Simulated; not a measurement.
# Run report: TiH, geometry relaxation

TiH (4 atoms in the cell), computed with DFT PBE, scalar-relativistic, plane waves, PAW, no spin polarisation.

The structure derives from an entry of the Crystallography Open Database. It belongs to a series of runs on one base structure; here: 2 H put on empty site 1 of 1 host cells, relaxed.

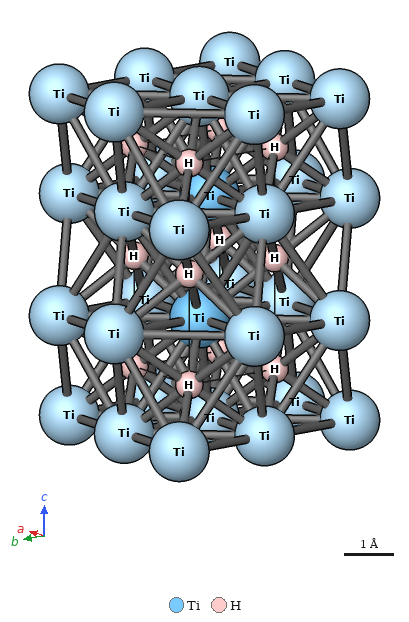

The starting structure (ball-and-stick view of the cell of the calculation, seen at an oblique angle; neighbours outside the cell are drawn fainter). Near neighbours in the crystal (not all of them lie inside the picture): Ti has 6 H at 2.06 Å and 12 Ti at 2.88 to 2.94 Å; H has 6 Ti at 2.06 Å.

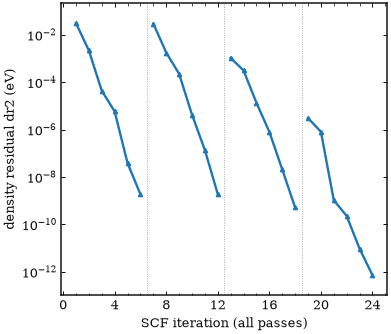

Convergence of the self-consistent field: density residual dr2 against the SCF iteration. The dotted lines part the SCF passes of the relaxation: geometry steps, rejected trials and re-solves on a re-selected basis. The passes take 6, 6, 6 and 6 iterations.

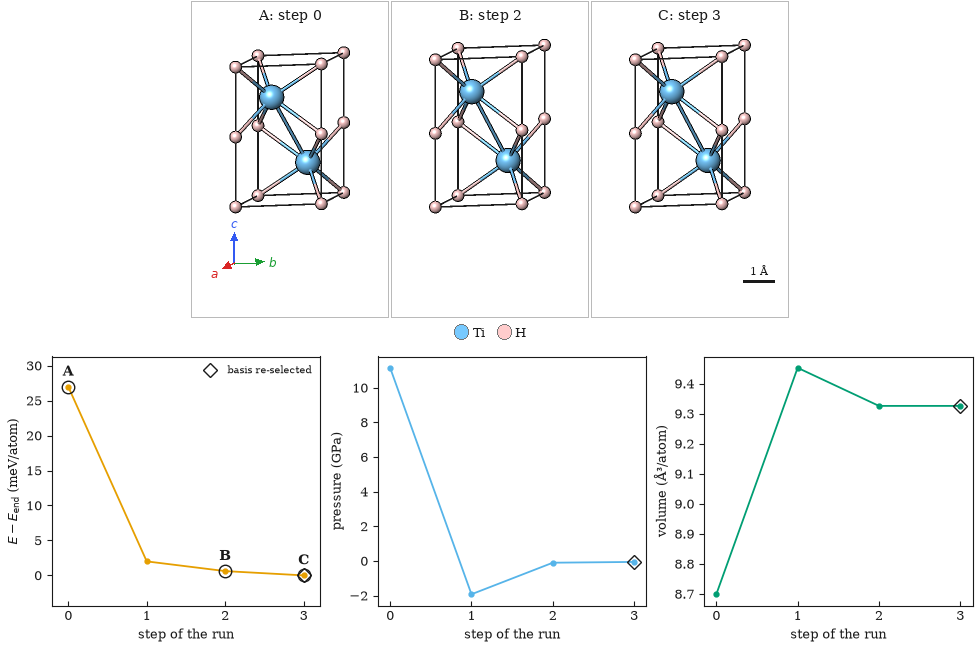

Frames of the relaxation (ball-and-stick view of the cell of the calculation, seen slightly off an axis) above the curves, on which the letters mark them (the first geometry is step 0 here and step 1 in the log).

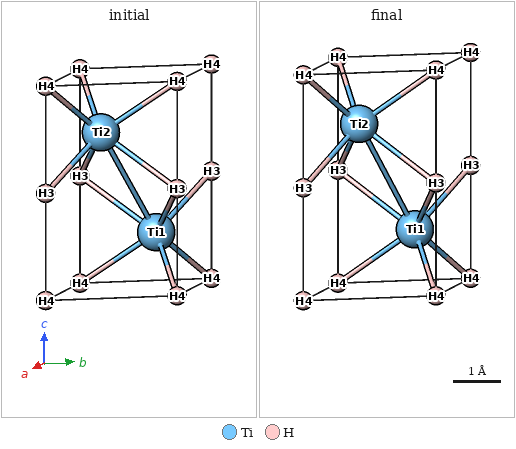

Before (left) and after (right) the relaxation, at one scale (ball-and-stick view of the cell of the calculation, seen slightly off an axis). The atoms keep their places relative to the cell (all moves are under 0.005 Å). The drawn cell changes as follows: a = b 2.937 → 2.963 Å (+0.9 %), c 4.656 → 4.906 Å (+5.4 %); the volume changes by +7.2 %. Among the contacts that change: Ti1–Ti2 2.880 → 2.991 Å, Ti1–H3 2.057 → 2.105 Å, Ti1–Ti1 2.937 → 2.963 Å. The space group stays P6_3/mmc (No. 194). Over 2 geometry steps the energy falls by 26.4 meV per atom. All forces vanish by symmetry, so only the cell relaxes. The pressure goes from 11.15 to −0.05 GPa. A last SCF at the same geometry on a re-selected plane-wave basis shifts the energy by −0.6 meV per atom. (Atoms are counted from 1 in the order of the input.)

These pictures come from the run below.

**Input**
```yaml
crystal:
  lattice:
    - [2.9374903284, 0.0, 0.0]
    - [-1.4687451642, 2.5439412478, 0.0]
    - [0.0, 0.0, 4.656406368]
  atoms:
    - { symbol: Ti, position: [0.3333333333, 0.6666666667, 0.25] }
    - { symbol: Ti, position: [0.6666666667, 0.3333333333, 0.75] }
    - { symbol: H, position: [0.0, 0.0, 0.5] }
    - { symbol: H, position: [0.0, 0.0, 0.0] }
basis:
  ecutwfc: 420
kpoints:
  mp_grid: { grid: [6, 6, 4] }
hamiltonian:
  xc: pbe
scf:
  occupations: { method: gaussian, width: 0.1 }
output:
  forces: true
  stress: true
  eigenvalues: true
relax:
  adjacent_minimum: "off"
  f_tol: 0.0325
  max_steps: 70
  cell: { stress_tol: 0.24 }
```

Launch command:
```bash
dft run input.yaml --threads 2 --pin off --max-ram 5120MiB --backend cpu --events-out ev --progress --plain --runs-dir out
```

**The program's output**
```
Engine: dft, x86_64-unknown-linux-gnu
Pseudopotentials: kind: paw
Pseudopotential: Ti, paw, valence charge 12, recommended cutoff 420 eV (normal), Ti.paw
Pseudopotential: H, paw, valence charge 1, recommended cutoff 420 eV (normal), H.paw
Functional definition: PBE
  parameter kappa = 0.804
  parameter beta = 0.06672455060314922
  exchange = pbe_x(kappa = kappa, mu = beta*pi^2/3)
  correlation = pbe_c(beta = beta)
Crystal: 4 atoms, lattice volume = 34.796 Å³
Basis set: ecut = 420 eV, 687 PW (Γ), exchange–correlation on 40×40×64 points (8 copies of the dense FFT grid, shifted against one another)
Bands: 17, of which v1, the nominal top of the filled ones, is band 13 counted from 1 (12 counted from 0)
Symmetry: 24 space group operations
Space group: P63/mmc (ITA 194), of the structure as read, at distance tolerance 3.3e-5 Å
k-points: 21 of 144
Non-local potential: Ti, projectors of the file, l = 0: 3, l = 1: 2, l = 2: 3, l = 3: 1
Non-local potential: H, projectors of the file, l = 0: 2, l = 1: 1
PAW form: soft (Blöchl's): semilocal exchange-correlation on the pseudo side does not see the compensation charge
PAW one-centre angular grid: Ti, 590 points (default); XC on 64 Gauss nodes
PAW one-centre angular grid: H, 110 points (default); XC on 64 Gauss nodes
Initial density: superposition of atomic densities (neutral atoms: chi_scale 0, normalization atom), corrected by the library's trained network
Initial wavefunctions: pseudopotential atomic-orbital guess
Functional: x = pbe(κ = 0.804, μ = 0.2195149727645171), c = pbe(β = 0.06672455060314922)
SCF iter   1: F=—  HF=-5032.127640 eV  |F-HF|=—  |Δ(HF+E_count)|=         —  Δρ=1.04e-2  dr2=3.12e-2  ethr=1.77e-3  ⟨swp⟩=4.1  Hψ=1489  notcnv=0
preconditioner: auto → none  [insulator: Δε(μ)=0.130 eV  Ē_g=4.805 eV  σ=0.100 eV  W_gap=0.56  n_scr=8 (ndim 8)  ℏωp=19.9 eV  f_vac=0.000  D(μ)=1.99/eV (n_scr^D=22)  ε∞_Penn≈18.2]
SCF iter   2: F=—  HF=-5032.115719 eV  |F-HF|=—  |Δ(HF+E_count)|=   1.19e-2  Δρ=2.72e-3  dr2=2.19e-3  ethr=1.20e-4  ⟨swp⟩=1.1  Hψ=527  notcnv=0
SCF iter   3: F=—  HF=-5032.115308 eV  |F-HF|=—  |Δ(HF+E_count)|=   4.11e-4  Δρ=4.95e-4  dr2=4.39e-5  ethr=8.40e-6  ⟨swp⟩=3.0  Hψ=646  notcnv=0
SCF iter   4: F=—  HF=-5032.115336 eV  |F-HF|=—  |Δ(HF+E_count)|=   2.77e-5  Δρ=1.76e-4  dr2=5.87e-6  ethr=1.69e-7  ⟨swp⟩=2.4  Hψ=545  notcnv=0
iter 5 did not close the SCF: its close was put off for the readings that it lacked (scf_convergence_deferred on its scf_iter line)
SCF iter   5: F=-5032.115340 eV  HF=-5032.115340 eV  |F-HF|=3.05e-8  |Δ(HF+E_count)|=   3.99e-6  Δρ=1.71e-5  dr2=3.90e-8  ethr=2.26e-8  ⟨swp⟩=3.0  Hψ=659  notcnv=0
SCF iter   6: F=-5032.115340 eV  HF=-5032.115340 eV  |F-HF|=9.72e-10  |Δ(HF+E_count)|=   3.65e-8  Δρ=2.96e-6  dr2=1.87e-9  ethr=1.50e-10  ⟨swp⟩=1.8  Hψ=1119  notcnv=0
SCF 1 converged in 6 iterations: F = -5032.115340 eV  dr2 = 1.87e-9
  greatest PAW one-centre occupation: 0.999 electrons in one spin orbital (limit 2), on the Ti atom at site 1 (counted from 0), in its partial waves of l = 0
relax step   1: F+E_penalty+E_count = -5032.11533972 eV  Δ(F+E_penalty+E_count) = +0.000e0 eV  max|allowed force component| = 5.551e-17 eV/Å  Δτ_max = 0.0000 Å  P = +11.154 GPa  Ω = 34.796 Å³  (6 SCF iters, dr2 threshold 1.00e-7 eV, accepted)
Crystal: 4 atoms, lattice volume = 37.811 Å³
Basis set: ecut = 420 eV, 713 PW (Γ), exchange–correlation on 40×40×64 points (8 copies of the dense FFT grid, shifted against one another)
Initial density: handed on by an earlier stage of this run
Initial wavefunctions: those handed on with the density
iter 1 solved again at ethr=1.13e-4 eV; its pass at ethr=3.10e-3 eV (dr2=2.93e-2 eV) is discarded
SCF iter   1: F=—  HF=-5032.223367 eV  |F-HF|=—  |Δ(HF+E_count)|=         —  Δρ=8.98e-3  dr2=2.99e-2  ethr=1.13e-4  ⟨swp⟩=1.0  Hψ=2344  notcnv=0
preconditioner: auto → none  [metal: Δε(μ)=0.068 eV  Ē_g=4.422 eV  σ=0.100 eV  W_gap=0.34  n_scr=8 (ndim 8)  ℏωp=19.1 eV  f_vac=0.000  D(μ)=2.90/eV (n_scr^D=34)]
SCF iter   2: F=—  HF=-5032.215346 eV  |F-HF|=—  |Δ(HF+E_count)|=   8.02e-3  Δρ=2.88e-3  dr2=1.79e-3  ethr=1.13e-4  ⟨swp⟩=2.0  Hψ=546  notcnv=0
SCF iter   3: F=—  HF=-5032.215133 eV  |F-HF|=—  |Δ(HF+E_count)|=   2.13e-4  Δρ=1.04e-3  dr2=2.27e-4  ethr=6.87e-6  ⟨swp⟩=3.0  Hψ=636  notcnv=0
SCF iter   4: F=—  HF=-5032.215291 eV  |F-HF|=—  |Δ(HF+E_count)|=   1.58e-4  Δρ=1.45e-4  dr2=4.30e-6  ethr=8.72e-7  ⟨swp⟩=2.0  Hψ=458  notcnv=0
iter 5 did not close the SCF: its close was put off for the readings that it lacked (scf_convergence_deferred on its scf_iter line)
SCF iter   5: F=-5032.215295 eV  HF=-5032.215295 eV  |F-HF|=1.30e-8  |Δ(HF+E_count)|=   4.12e-6  Δρ=2.18e-5  dr2=1.38e-7  ethr=1.65e-8  ⟨swp⟩=2.0  Hψ=452  notcnv=0
SCF iter   6: F=-5032.215295 eV  HF=-5032.215295 eV  |F-HF|=7.49e-10  |Δ(HF+E_count)|=   1.96e-8  Δρ=3.06e-6  dr2=1.91e-9  ethr=5.31e-10  ⟨swp⟩=2.1  Hψ=1204  notcnv=0
the search or the solves at the SCF's close seem to have found levels that the self-consistency loop had missed (the run counts 1). By its estimate they hold under 1e-12 electrons; where the run keeps them, the occupations were computed again with them
SCF 2 converged in 6 iterations: F = -5032.215295 eV  dr2 = 1.91e-9
relax step   2: F+E_penalty+E_count = -5032.21529541 eV  Δ(F+E_penalty+E_count) = -9.996e-2 eV  max|allowed force component| = 9.252e-18 eV/Å  Δτ_max = 0.0000 Å  P = -1.921 GPa  Ω = 37.811 Å³  energy of the carried Pulay correction = -2.447e-3 eV  (6 SCF iters, dr2 threshold 4.00e-7 eV, accepted)
Crystal: 4 atoms, lattice volume = 37.304 Å³
Basis set: ecut = 420 eV, 701 PW (Γ), exchange–correlation on 40×40×64 points (8 copies of the dense FFT grid, shifted against one another)
iter 1 solved again at ethr=3.98e-6 eV; its pass at ethr=3.10e-3 eV (dr2=1.03e-3 eV) is discarded
SCF iter   1: F=—  HF=-5032.221058 eV  |F-HF|=—  |Δ(HF+E_count)|=         —  Δρ=1.68e-3  dr2=1.06e-3  ethr=3.98e-6  ⟨swp⟩=2.0  Hψ=2335  notcnv=0
preconditioner: auto → Kerker (q_TF=auto, 2.569 Å⁻¹)  [metal: Δε(μ)=0.057 eV  Ē_g=4.547 eV  σ=0.100 eV  W_gap=0.31  n_scr=10 (ndim 8)  ℏωp=19.2 eV  f_vac=0.000  D(μ)=2.62/eV (n_scr^D=34)]
SCF iter   2: F=—  HF=-5032.220823 eV  |F-HF|=—  |Δ(HF+E_count)|=   2.35e-4  Δρ=8.98e-4  dr2=3.13e-4  ethr=3.98e-6  ⟨swp⟩=2.2  Hψ=419  notcnv=0
SCF iter   3: F=—  HF=-5032.220856 eV  |F-HF|=—  |Δ(HF+E_count)|=   3.21e-5  Δρ=1.78e-4  dr2=1.36e-5  ethr=1.20e-6  ⟨swp⟩=2.0  Hψ=444  notcnv=0
SCF iter   4: F=—  HF=-5032.220852 eV  |F-HF|=—  |Δ(HF+E_count)|=   3.36e-6  Δρ=5.14e-5  dr2=8.10e-7  ethr=5.23e-8  ⟨swp⟩=2.0  Hψ=461  notcnv=0
iter 5 did not close the SCF: its close was put off for the readings that it lacked (scf_convergence_deferred on its scf_iter line)
SCF iter   5: F=-5032.220852 eV  HF=-5032.220852 eV  |F-HF|=1.76e-9  |Δ(HF+E_count)|=   4.74e-8  Δρ=1.02e-5  dr2=2.11e-8  ethr=3.12e-9  ⟨swp⟩=2.0  Hψ=434  notcnv=0
SCF iter   6: F=-5032.220852 eV  HF=-5032.220852 eV  |F-HF|=1.51e-10  |Δ(HF+E_count)|=   2.86e-9  Δρ=1.69e-6  dr2=5.23e-10  ethr=8.10e-11  ⟨swp⟩=1.2  Hψ=1116  notcnv=0
the search or the solves at the SCF's close seem to have found levels that the self-consistency loop had missed (the run counts 2). By its estimate they hold under 1e-12 electrons; where the run keeps them, the occupations were computed again with them
SCF 3 converged in 6 iterations: F = -5032.220852 eV  dr2 = 5.23e-10
relax step   3: F+E_penalty+E_count = -5032.22085212 eV  Δ(F+E_penalty+E_count) = -5.557e-3 eV  max|allowed force component| = 5.435e-17 eV/Å  Δτ_max = 0.0000 Å  P = -0.099 GPa  Ω = 37.304 Å³  energy of the carried Pulay correction = -2.038e-3 eV  (6 SCF iters, dr2 threshold 4.00e-7 eV, accepted)
Basis set: ecut = 420 eV, 701 PW (Γ), exchange–correlation on 40×40×72 points (8 copies of the dense FFT grid, shifted against one another)
Initial wavefunctions: pseudopotential atomic-orbital guess (no wavefunctions were taken with the density)
iter 1 solved again at ethr=1.33e-8 eV; its pass at ethr=3.10e-3 eV (dr2=3.45e-6 eV) is discarded
SCF iter   1: F=—  HF=-5032.223207 eV  |F-HF|=—  |Δ(HF+E_count)|=         —  Δρ=4.25e-4  dr2=3.04e-6  ethr=1.33e-8  ⟨swp⟩=2.4  Hψ=2253  notcnv=0
preconditioner: auto → Kerker (q_TF=auto, 2.569 Å⁻¹)  [metal: Δε(μ)=0.054 eV  Ē_g=4.537 eV  σ=0.100 eV  W_gap=0.30  n_scr=10 (ndim 8)  ℏωp=19.2 eV  f_vac=0.000  D(μ)=2.57/eV (n_scr^D=22)]
SCF iter   2: F=—  HF=-5032.223269 eV  |F-HF|=—  |Δ(HF+E_count)|=   6.24e-5  Δρ=2.19e-4  dr2=8.21e-7  ethr=1.17e-8  ⟨swp⟩=2.0  Hψ=399  notcnv=0
SCF iter   3: F=—  HF=-5032.223305 eV  |F-HF|=—  |Δ(HF+E_count)|=   3.56e-5  Δρ=4.46e-6  dr2=1.05e-9  ethr=3.16e-9  ⟨swp⟩=2.0  Hψ=436  notcnv=0
iter 4 did not close the SCF: its close was put off for the readings that it lacked (scf_convergence_deferred on its scf_iter line)
SCF iter   4: F=-5032.223305 eV  HF=-5032.223305 eV  |F-HF|=1.11e-9  |Δ(HF+E_count)|=   5.31e-9  Δρ=1.54e-6  dr2=2.28e-10  ethr=4.05e-12  ⟨swp⟩=2.4  Hψ=615  notcnv=0
iter 5 did not close the SCF: its close was put off for the readings that it lacked (scf_convergence_deferred on its scf_iter line)
SCF iter   5: F=-5032.223305 eV  HF=-5032.223305 eV  |F-HF|=3.73e-11  |Δ(HF+E_count)|=   1.13e-9  Δρ=2.92e-7  dr2=9.54e-12  ethr=1.00e-12  ⟨swp⟩=2.0  Hψ=459  notcnv=0
SCF iter   6: F=-5032.223305 eV  HF=-5032.223305 eV  |F-HF|=9.09e-13  |Δ(HF+E_count)|=  3.64e-11  Δρ=4.94e-8  dr2=7.21e-13  ethr=1.00e-12  ⟨swp⟩=1.8  Hψ=830  notcnv=0
SCF 4 converged in 6 iterations: F = -5032.223305 eV  dr2 = 7.21e-13
relax step   4: F+E_penalty+E_count = -5032.22330462 eV  Δ(F+E_penalty+E_count) = -2.452e-3 eV  max|allowed force component| = 5.435e-17 eV/Å  Δτ_max = 0.0000 Å  P = -0.054 GPa  Ω = 37.304 Å³  stress off target by 8.24e-2 GPa  SCF on the basis re-selected at this cell (its energy is not comparable with the rows above)  (6 SCF iters)
basis re-selected at this cell: Δ(F+E_penalty+E_count) = -2.452e-3 eV, ΔP = +0.045 GPa vs the last step (what re-selecting the basis moved, of the pressure what is left beyond the Pulay correction that the steps carried, after the strain that the cell walked since its last selection, with what the two solves' SCF thresholds leave and, on support functions, any second-order correction that the steps lacked; it is no measure of the basis error at this ecutwfc). The dense FFT grid was sized anew with the basis: this SCF ran on 20×20×36 points, the steps before it on 20×20×32, so part of this shift can come from that change (see relax.cell in the input reference). This SCF's stress stands 8.24e-2 GPa from its target on what of the cell is left free (relax.cell.stress_tol is 2.40e-1 GPa) and its largest allowed force component is 5.44e-17 eV/Å (relax.f_tol is 3.25e-2 eV/Å): within both
SCF converged after 6 iterations
Free energy (F): -5032.223305 eV
Harris-Foulkes:  -5032.223305 eV  (|F-HF|=9.09e-13)
Internal energy: -5032.210462 eV  (E = F + TS)
E sigma→0 (E₀):  -5032.216883 eV
Entropy (-TS):   -0.012843 eV (-3.211 meV/atom)
Fermi energy:    13.320194 eV
--- Per-component energies (eV) ---
  E_band       = -307.660543
  E_kinetic    = 574.586274
  E_local      = -1614.249688  (includes V_loc(G=0)·N_el)
  E_nonlocal   = 18.929440
  E_hartree    = 662.934018
  E_xc         = -214.647655
  E_vxc        = -269.570197  (∫ρ·V_xc dr)
  E_paw        = -2096.415480  (= ΣΔE_a)
  E_vpaw       = -343.222185  (= ΣTr[D̂ρ^β])
  E_aug_tail   = -0.002241  (compensation charges beyond the density's cutoff)
  E_ewald      = -2363.345130
  E_smearing   = -0.012843  (= −TS)
  E_closure    = 0.000000  (closes the sum)
  Σ components = -5032.223305   (vs F -5032.223305, Δ=0.00e0)
--- Forces (eV/Å), atoms counted from 1 ---
  atom   1  Ti    -0.00000000     0.00000000     0.00000000
  atom   2  Ti     0.00000000    -0.00000000     0.00000000
  atom   3  H      0.00000000    -0.00000000     0.00000000
  atom   4  H      0.00000000    -0.00000000     0.00000000
  max |Σ_I F_I| component: 4.63e-18 eV/Å
--- Stress (GPa, compression-positive) ---
       -0.082438       0.000000       0.000000
        0.000000      -0.082438       0.000000
        0.000000       0.000000       0.003274
  P = ⅓ Tr σ = -0.0539 GPa (-0.539 kbar)
--- Band table (eV; the first three rows and the last of 21) ---
  k-point 0: bands = ["-43.4506", "-43.3587", "-19.9552", "-19.4870", "-19.4870", "-19.4224", "-19.4224", "-19.3938", "3.8762", "8.2950", "10.2503", "13.8242", "13.8242", "13.8563", "14.3834", "14.3834", "14.9856"]
  k-point 1: bands = ["-43.4372", "-43.3723", "-19.8756", "-19.4787", "-19.4776", "-19.4776", "-19.4319", "-19.4319", "4.2965", "7.0935", "11.3227", "13.5746", "13.7592", "13.7592", "14.1639", "14.1639", "15.3300"]
  k-point 2: bands = ["-43.4048", "-43.4048", "-19.6798", "-19.6798", "-19.4548", "-19.4548", "-19.4548", "-19.4548", "5.4639", "5.4639", "12.6813", "12.6813", "13.8449", "13.8449", "13.8449", "13.8449", "15.8931"]
  k-point 20: bands = ["-43.3284", "-43.3284", "-19.8474", "-19.8474", "-19.7774", "-19.7774", "-19.4992", "-19.4992", "7.5592", "7.5592", "11.9572", "11.9572", "12.8759", "12.8759", "14.4984", "14.4984", "16.3206"]
--- Relaxed structure (3 steps of the walk, 3 accepted, 1 SCFs on fresh bases) ---
  F+E_penalty+E_count = -5032.22330462 eV   max|allowed force component| = 5.435e-17 eV/Å   (the final SCF, on the basis selected at the relaxed cell)
  cell:  # Å, volume = 37.3041 Å³
    - [2.963089260776521, 0.0, 0.0]
    - [-1.4815446303882605, 2.5661105735133205, 0.0]
    - [0.0, 0.0, 4.906094218440048]
  atoms:
    - { symbol: Ti, position: [0.33333333333333326, 0.6666666666666666, 0.24999999999999997] }
    - { symbol: Ti, position: [0.6666666666666666, 0.33333333333333326, 0.7499999999999999] }
    - { symbol: H, position: [2.834340543024436e-35, 2.2605993099860978e-34, 0.49999999999999994] }
    - { symbol: H, position: [1.050475413077428e-34, 2.97946644039376e-35, 3.619075673720991e-35] }
```

**Trajectory as extended XYZ (Å, eV, eV/Å), 4 frames, from step=1 to step=4**
```
4
Lattice="2.9375 0.0000 0.0000 -1.4687 2.5439 0.0000 0.0000 0.0000 4.6564" Properties=species:S:1:pos:R:3:forces:R:3 step=1 energy=-5032.11534 pressure_GPa=11.15
Ti    0.0000    1.6960    1.1641    0.0000   0.0000   0.0000
Ti    1.4687    0.8480    3.4923    0.0000   0.0000   0.0000
H     0.0000    0.0000    2.3282    0.0000   0.0000   0.0000
H     0.0000    0.0000    0.0000    0.0000   0.0000   0.0000
4
Lattice="2.9886 0.0000 0.0000 -1.4943 2.5882 0.0000 0.0000 0.0000 4.8882" Properties=species:S:1:pos:R:3:forces:R:3 step=2 energy=-5032.21529 pressure_GPa=-1.92
Ti    0.0000    1.7255    1.2221    0.0000   0.0000   0.0000
Ti    1.4943    0.8627    3.6662    0.0000   0.0000   0.0000
H     0.0000    0.0000    2.4441    0.0000   0.0000   0.0000
H     0.0000    0.0000    0.0000    0.0000   0.0000   0.0000
4
Lattice="2.9631 0.0000 0.0000 -1.4815 2.5661 0.0000 0.0000 0.0000 4.9061" Properties=species:S:1:pos:R:3:forces:R:3 step=3 energy=-5032.22085 pressure_GPa=-0.10
Ti    0.0000    1.7107    1.2265    0.0000   0.0000   0.0000
Ti    1.4815    0.8554    3.6796    0.0000   0.0000   0.0000
H     0.0000    0.0000    2.4530    0.0000   0.0000   0.0000
H     0.0000    0.0000    0.0000    0.0000   0.0000   0.0000
4
Lattice="2.9631 0.0000 0.0000 -1.4815 2.5661 0.0000 0.0000 0.0000 4.9061" Properties=species:S:1:pos:R:3:forces:R:3 step=4 energy=-5032.22331 pressure_GPa=-0.05
Ti    0.0000    1.7107    1.2265    0.0000   0.0000   0.0000
Ti    1.4815    0.8554    3.6796    0.0000   0.0000   0.0000
H     0.0000    0.0000    2.4530    0.0000   0.0000   0.0000
H     0.0000    0.0000    0.0000    0.0000   0.0000   0.0000
```

**Results in brief**

- outcome: converged
- space group (tolerance 0.01 Å): P6₃/mmc (194)
- electrons treated: 26
- free energy: −5032.2233 eV
- Fermi energy: 13.320 eV
- gap on the k-point mesh: none (metallic)
- pressure: −0.05 GPa
- final volume: 37.30 Å³
- largest force (length of the vector) at the end: under 0.001 eV/Å
- final cell: a = 2.963 Å, b = 2.963 Å, c = 4.906 Å, α = 90.00°, β = 90.00°, γ = 120.00°
- hardware: 2 threads of AMD EPYC (Zen 3), 24 GiB of memory available, shared host
- wall time: 2 s (CPU time 3.5 s)
- peak memory: 0.34 GiB
